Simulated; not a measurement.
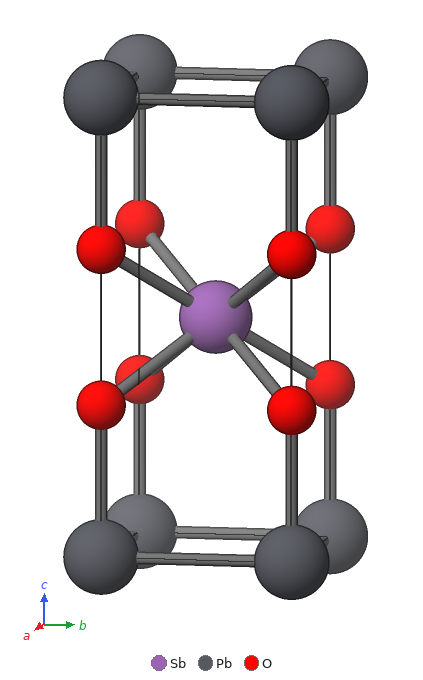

Structure drawing (ball-and-stick), viewed slightly off an axis. Thin lines show the conventional unit cell, with boundary atoms drawn in all their periodic places. Cell: a = 3.07 Å, b = 3.07 Å, c = 7.33 Å, α = 90.00°, β = 90.00°, γ = 90.00°.

Provenance: a structure type filled with these elements by a generator (whether the compound takes this form wasn't checked). Earlier steps of the study may have refined or changed the cell and positions. A calculation with the program used it as input.

> Notes on the structure:

The structure is one of SbPbO2. The structure has P4/mmm (No. 123) symmetry and a primitive tetragonal lattice. The cell has 4 atoms, namely 1 Sb, 1 Pb, 2 O. Coordination numbers (contacts within bonding distance): Sb 8, Pb 6 and O 5.

Setup: DFT PBE+D3(BJ), scalar-relativistic, plane waves, PAW; a basis cut at 420 eV, the zone sampled with 16×16×6 points, Gaussian smearing of 0.1 eV, no spin polarisation.

> Is the electronic structure metallic or gapped?

A metal: bands cross the Fermi level.

> What charge does Bader's analysis assign to each element?

Sb +1.68 e; Pb +0.58 e; O -1.13 e.

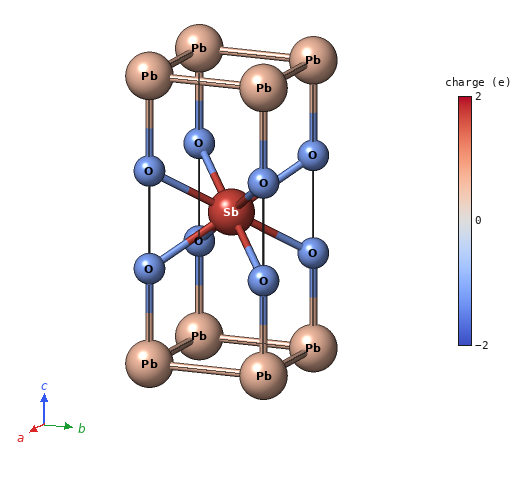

The atoms coloured by those charges. The run's cell of 4 atoms is drawn.

> Has the structure come to rest?

Yes. All forces vanish to within 0.01 eV/Å. The pressure is 0.0 GPa, close to zero.

Time and hardware: the PBE+D3(BJ) single point behind this (4 atoms in its input) took 3 min on one thread of AMD EPYC 7571, with a peak memory of 0.76 GiB. Command: `dft run input.yaml --threads 1 --pin off --max-ram 2048MiB --backend cpu --events-out ev --progress --plain --runs-dir out`. The host was shared with other jobs. The program was a development build.
